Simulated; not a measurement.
# BeMgH₂ (triplet): correlated methods under varied settings at distance Mg2–H4 = 3.239 Å

Aim: run BeMgH₂ (triplet) at one geometry under a spread of methods and options, and see what each costs and gives.

Computed with an electronic-structure code, Gaussian basis. Level: the settings change from run to run.

20 further runs of the same task are left out: 13 that didn't finish, 7 set aside as unsound or not needed.

## 1. What is computed

The geometry derives from a PBE0/def2-TZVP stationary point (not a proven minimum). One bond is set to the value named and the two fragments are kept rigid.

4 atoms, charge 0, spin multiplicity 3.

Atoms are counted from 1 here; the program's logs count them from 0.

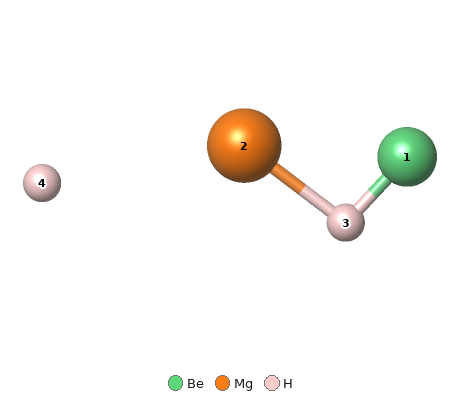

The geometry (beryllium green, magnesium orange, hydrogen pink); atoms are numbered from 1 in the order of the file.

## 2. MP2 on UHF/6-31G

The input, in.yaml:

```yaml
crystal:
  periodic: [false, false, false]
  atoms:
    - {symbol: Be, position_ang: [0.000000, -0.075413, 1.956306]}
    - {symbol: Mg, position_ang: [0.000000, -0.048166, -0.614771]}
    - {symbol: H, position_ang: [0.000000, 1.037673, 1.073866]}
    - {symbol: H, position_ang: [0.000000, 0.798053, -3.741276]}
basis:
  gaussian: {orbitals: 6-31G}
magnetization: {spin_polarized: true, initial_magnetization: 2}
correlation: {method: mp2, electrons: valence}
output: {forces: true}
```

Command:

```
$ dft run in.yaml --threads 1 --pin off --events-out ev --progress --plain --max-ram 2393MiB
```

The program printed:

```text
Functional definition: HF
  name "HF"
  cite "Fock, Z. Phys. 61, 126 (1930) doi:10.1007/BF01340294"
  parent pbe
  exchange = exact_x
  correlation = 0
321 factors; integrals over basis functions are off by at most 2.3e-4 eV
mean field evaluation 1: about -5853.3588 eV, gradient 8.5e0 eV
mean field evaluation 2: about -5853.3709 eV, gradient 8.5e0 eV
mean field evaluation 4: about -5855.7648 eV, gradient 2.9e0 eV
mean field evaluation 8: about -5856.3602 eV, gradient 3.0e-1 eV
mean field evaluation 16: about -5850.6418 eV, gradient 1.4e1 eV
mean field evaluation 32: about -5855.8619 eV, gradient 1.7e-5 eV
mean field evaluation 64: about -5855.7477 eV, gradient 2.9e0 eV
mean field -5856.36897148 eV, -215.2175901125 hartree, gradient 1.3e-6 eV, S^2 2.508490; 7 other end points of the search recorded, 0 dependent functions left out
1 core orbitals not correlated: weight in the atoms' cores, before any rotation towards them, 1.000 or more for the frozen orbitals, at most 0.000 for the correlated occupied ones
reference -5856.36897148 eV, -215.2175901125 hartree; 9, 7 occupied and 16, 18 virtual orbitals, 321 factors
second order -0.89552027 eV of doubles, -0.00000000 eV of singles
the calculation of the forces begins
Total energy: -5857.26449176 eV, -215.2504998756 hartree
Atom 0 at     0.000000    -0.075413     1.956306 Å, force    -0.000000     0.338814     0.186785 eV/Å
Atom 1 at     0.000000    -0.048166    -0.614771 Å, force    -0.000000    -0.301472    -1.316677 eV/Å
Atom 2 at     0.000000     1.037673     1.073866 Å, force     0.000000     0.034994     0.856858 eV/Å
Atom 3 at     0.000000     0.798053    -3.741276 Å, force     0.000000    -0.072336     0.273034 eV/Å
Dipole moment:     0.000000     0.135907     0.119432 e Å
```

Run time: 0.36 s. Hardware: 1 thread of Arm Neoverse V2, shared host.

From the report: ⟨S²⟩ of the determinant 2.508 (pure triplet: 2.00). The determinant is far from a pure spin state, so its energy mixes those of several spin states (harmless only where they are near-degenerate, as at dissociation).

## 3. CCSD(T) on ROHF/6-31G

Edit in.yaml of step 2 so:

```diff
@@ -9,4 +9,5 @@
   gaussian: {orbitals: 6-31G}
-magnetization: {spin_polarized: true, initial_magnetization: 2}
-correlation: {method: mp2, electrons: valence}
+magnetization: {spin_polarized: false, initial_magnetization: 2}
+correlation: {method: ccsd_t, electrons: outside_noble_gas, diis_vectors: 1}
+scf: {lower_state_search: full}
 output: {forces: true}
```

Launched as before.

The program printed (excerpt; [...] marks lines left out):

```text
Functional definition: HF
  name "HF"
  cite "Fock, Z. Phys. 61, 126 (1930) doi:10.1007/BF01340294"
  parent pbe
[...]
321 factors; integrals over basis functions are off by at most 2.3e-4 eV
[...]
mean field -5855.98830211 eV, -215.2036007712 hartree, gradient 4.7e-6 eV, S^2 2.000000; 12 other end points of the search recorded, 0 dependent functions left out
[...]
determinant -5855.98830211 eV, -215.2036007712 hartree, with singles and doubles -5857.78198790 eV, -215.2695175081 hartree
determinant -5855.15114818 eV, -215.1728359317 hartree, with singles and doubles -5857.63965242 eV, -215.2642867756 hartree
determinant -5855.10630905 eV, -215.1711881238 hartree, with singles and doubles -5857.73412968 eV, -215.2677587509 hartree
determinant -5853.84164446 eV, -215.1247125575 hartree, with singles and doubles -5856.56759227 eV, -215.2248892918 hartree
[...]
6 core orbitals not correlated: weight in the atoms' cores, before any rotation towards them, 1.000 or more for the frozen orbitals, at most 0.000 for the correlated occupied ones
reference -5855.98830211 eV, -215.2036007712 hartree; 4, 2 occupied and 16, 18 virtual orbitals, 321 factors
second order -1.08855200 eV of doubles, -0.02381350 eV of singles
cycle   1  -1.81323185 eV  change    3.4e-6 eV  update   4.3e-6
[...]
cycle   9  -1.81322328 eV  change    4.0e-7 eV  update   8.7e-7
perturbative correction -0.04399911 eV, -0.0016169374 hartree
[...]
Total energy: -5857.84552450 eV, -215.2718524350 hartree
Atom 0 at     0.000000    -0.075413     1.956306 Å, force     0.000000     0.260530     0.228902 eV/Å
Atom 1 at     0.000000    -0.048166    -0.614771 Å, force    -0.000000    -0.388976    -1.424643 eV/Å
Atom 2 at     0.000000     1.037673     1.073866 Å, force    -0.000000     0.199146     0.924566 eV/Å
Atom 3 at     0.000000     0.798053    -3.741276 Å, force    -0.000000    -0.070699     0.271175 eV/Å
Dipole moment:    -0.000000     0.138265     0.179007 e Å
```

Run time: 1.4 s. Hardware: 1 thread of Arm Neoverse V2, shared host.

From the report: correlation -1.8572 eV; T1 0.083; largest double amplitude 0.14.

## 4. CCSDT(Q) on ROHF/6-31G

Edit in.yaml of step 3 so:

```diff
@@ -10,4 +10,3 @@
 magnetization: {spin_polarized: false, initial_magnetization: 2}
-correlation: {method: ccsd_t, electrons: outside_noble_gas, diis_vectors: 1}
+correlation: {method: ccsdt_q, electrons: all}
 scf: {lower_state_search: full}
-output: {forces: true}
```

Launched as before.

The program printed (excerpt; [...] marks lines left out):

```text
Functional definition: HF
  name "HF"
  cite "Fock, Z. Phys. 61, 126 (1930) doi:10.1007/BF01340294"
  parent pbe
[...]
555 factors; integrals over basis functions are off by at most 1.9e-7 eV
[...]
mean field -5855.98837540 eV, -215.2036034645 hartree, gradient 5.3e-6 eV, S^2 2.000000; 12 other end points of the search recorded, 0 dependent functions left out
[...]
determinant -5855.98837540 eV, -215.2036034645 hartree, with singles and doubles -5857.88316543 eV, -215.2732357138 hartree
determinant -5855.15118659 eV, -215.1728373430 hartree, with singles and doubles -5857.73814440 eV, -215.2679062890 hartree
determinant -5855.10635619 eV, -215.1711898563 hartree, with singles and doubles -5857.83412678 eV, -215.2714335765 hartree
determinant -5853.84169280 eV, -215.1247143340 hartree, with singles and doubles -5856.66481376 eV, -215.2284621157 hartree
[...]
determinant -5855.15118659 eV, -215.1728373430 hartree, with singles and doubles -5857.82665827 eV, -215.2711591140 hartree
determinant -5855.10635619 eV, -215.1711898563 hartree, with singles and doubles -5857.85923724 eV, -215.2723563691 hartree
[...]
determinant -5855.39386170 eV, -215.1817554891 hartree, with singles and doubles -5857.89050808 eV, -215.2735055513 hartree
determinant -5855.39386170 eV, -215.1817554891 hartree, with singles and doubles -5857.89259183 eV, -215.2735821274 hartree
unrestricted determinant -5856.36904093 eV, -215.2175926646 hartree, S^2 2.5085
reference -5855.98837540 eV, -215.2036034645 hartree; 10, 8 occupied and 16, 18 virtual orbitals, 555 factors
second order -1.19608230 eV of doubles, -0.02386745 eV of singles
cycle   1  -1.57595164 eV  change   -3.5e-1 eV  update   9.3e-2
[...]
cycle  32  -1.98627748 eV  change    8.7e-7 eV  update   1.1e-6
perturbative correction -0.00160879 eV, -0.0000591218 hartree
Total energy: -5857.97626167 eV, -215.2766569374 hartree
```

It took 18 s on 1 thread of Arm Neoverse V2, shared host; peak memory 0.39 GiB.

From the report: correlation -1.9879 eV; T1 0.050; largest double amplitude 0.15.

## 5. CCSDT(Q)/B on ROHF/def2-mTZVP

Edit in.yaml of step 4 so:

```diff
@@ -8,5 +8,6 @@
 basis:
-  gaussian: {orbitals: 6-31G}
+  gaussian: {orbitals: def2-mTZVP}
 magnetization: {spin_polarized: false, initial_magnetization: 2}
-correlation: {method: ccsdt_q, electrons: all}
-scf: {lower_state_search: full}
+correlation: {method: ccsdt_q_b, electrons: outside_noble_gas, diis_vectors: 2}
+scf: {omitted_lower_state_checks: [cluster_reference]}
+output: {forces: true}
```

Same command.

The program printed (excerpt; [...] marks lines left out):

```text
Functional definition: HF
  name "HF"
  cite "Fock, Z. Phys. 61, 126 (1930) doi:10.1007/BF01340294"
  parent pbe
[...]
614 factors; integrals over basis functions are off by at most 2.6e-7 eV
[...]
mean field -5856.42465381 eV, -215.2196364005 hartree, gradient 2.3e-6 eV, S^2 2.000000; 5 other end points of the search recorded, 0 dependent functions left out
6 core orbitals not correlated: weight in the atoms' cores, before any rotation towards them, 1.000 or more for the frozen orbitals, at most 0.000 for the correlated occupied ones
reference -5856.42465381 eV, -215.2196364005 hartree; 4, 2 occupied and 21, 23 virtual orbitals, 614 factors
second order -1.04056221 eV of doubles, -0.02619443 eV of singles
cycle   1  -1.38506529 eV  change   -3.2e-1 eV  update   8.4e-2
[...]
cycle   4  -1.75508139 eV  change    3.2e-7 eV  update   1.8e-7
perturbative correction -0.00092591 eV, -0.0000340265 hartree
[...]
Total energy: -5858.18066111 eV, -215.2841684783 hartree
Atom 0 at     0.000000    -0.075413     1.956306 Å, force    -0.000000     0.151370     0.164673 eV/Å
Atom 1 at     0.000000    -0.048166    -0.614771 Å, force    -0.000000    -0.370819    -1.268433 eV/Å
Atom 2 at     0.000000     1.037673     1.073866 Å, force     0.000000     0.295998     0.829695 eV/Å
Atom 3 at     0.000000     0.798053    -3.741276 Å, force    -0.000000    -0.076549     0.274065 eV/Å
Dipole moment:     0.000000     0.067901     0.015100 e Å
Checks for a lower state left out: cluster_reference
```

Wall time 22 s (1 thread of Arm Neoverse V2, shared host); peak memory 0.25 GiB.

From the report: correlation -1.7560 eV; T1 0.084; largest double amplitude 0.12.

## 6. BCCD on ROHF/pcseg-2

Edit in.yaml of step 5 so:

```diff
@@ -8,6 +8,6 @@
 basis:
-  gaussian: {orbitals: def2-mTZVP}
+  gaussian: {orbitals: pcseg-2}
 magnetization: {spin_polarized: false, initial_magnetization: 2}
-correlation: {method: ccsdt_q_b, electrons: outside_noble_gas, diis_vectors: 2}
-scf: {omitted_lower_state_checks: [cluster_reference]}
+correlation: {method: bccd, electrons: outside_noble_gas}
+accuracy: high
 output: {forces: true}
```

The command is unchanged.

The program printed (excerpt; [...] marks lines left out):

```text
Functional definition: HF
  name "HF"
  cite "Fock, Z. Phys. 61, 126 (1930) doi:10.1007/BF01340294"
  parent pbe
[...]
1059 factors; integrals over basis functions are off by at most 1.4e-8 eV
[...]
mean field -5856.55735410 eV, -215.2245130462 hartree, gradient 2.0e-8 eV, S^2 2.000000; 17 other end points of the search recorded, 0 dependent functions left out
[...]
determinant -5856.55735410 eV, -215.2245130462 hartree, with singles and doubles -5859.01509845 eV, -215.3148334848 hartree
determinant -5855.85109412 eV, -215.1985584706 hartree, with singles and doubles -5858.92191980 eV, -215.3114092328 hartree
determinant -5855.80161777 eV, -215.1967402483 hartree, with singles and doubles -5858.30822275 eV, -215.2888562823 hartree
determinant -5855.79978160 eV, -215.1966727702 hartree, with singles and doubles -5858.58678582 eV, -215.2990932861 hartree
[...]
unrestricted determinant -5856.95993048 eV, -215.2393074552 hartree, S^2 2.5281
6 core orbitals not correlated: weight in the atoms' cores, before any rotation towards them, 1.000 or more for the frozen orbitals, at most 0.000 for the correlated occupied ones
reference -5856.55735410 eV, -215.2245130462 hartree; 4, 2 occupied and 52, 54 virtual orbitals, 1059 factors
second order -1.70716629 eV of doubles, -0.02732741 eV of singles
cycle   1  -2.48590741 eV  change   -4.1e-2 eV  update   3.4e-2
[...]
cycle  46  -2.45386857 eV  change  -1.4e-10 eV  update  4.1e-10
[...]
Total energy: -5859.01122267 eV, -215.3146910527 hartree
Atom 0 at     0.000000    -0.075413     1.956306 Å, force    -0.000000     0.441119    -0.193986 eV/Å
Atom 1 at     0.000000    -0.048166    -0.614771 Å, force     0.000000    -0.212792    -1.082953 eV/Å
Atom 2 at     0.000000     1.037673     1.073866 Å, force     0.000000    -0.115452     0.860695 eV/Å
Atom 3 at     0.000000     0.798053    -3.741276 Å, force     0.000000    -0.112874     0.416244 eV/Å
Dipole moment:    -0.000000     0.095419     0.248904 e Å
```

Wall time 36 s (1 thread of Arm Neoverse V2, shared host); peak memory 0.54 GiB.

From the report: correlation -2.4539 eV; largest double amplitude 0.10.

## 7. The runs in one table

Where basis and cores are those of an earlier FCI/6-31G run (-5857.8720 eV), and the state is the same kind, the miss against it is given.

| level | correlated | functions | energy (eV) | from FCI (meV) | time |
| --- | --- | --- | --- | --- | --- |
| MP2 on UHF/6-31G | valence | 26 | -5857.2645 |  | 0.36 s |
| CCSD(T) on ROHF/6-31G | outside noble gas | 26 | -5857.8455 | 26.5 | 1.4 s |
| CCSDT(Q) on ROHF/6-31G | all | 26 | -5857.9763 |  | 18 s |
| CCSDT(Q)/B on ROHF/def2-mTZVP | outside noble gas | 31 | -5858.1807 |  | 22 s |
| BCCD on ROHF/pcseg-2 | outside noble gas | 62 | -5859.0112 |  | 36 s |

## 8. Outcome

| quantity | value |
| --- | --- |
| runs | 5 |
| quickest | MP2 on UHF/6-31G, 0.36 s |
| slowest | BCCD on ROHF/pcseg-2, 36 s |

In words: Total energies in different bases, with other cores or another treatment of relativity can't be set against each other. BCCD on ROHF/pcseg-2 took 99 times as long as MP2 on UHF/6-31G; the jobs differ in more than the method.
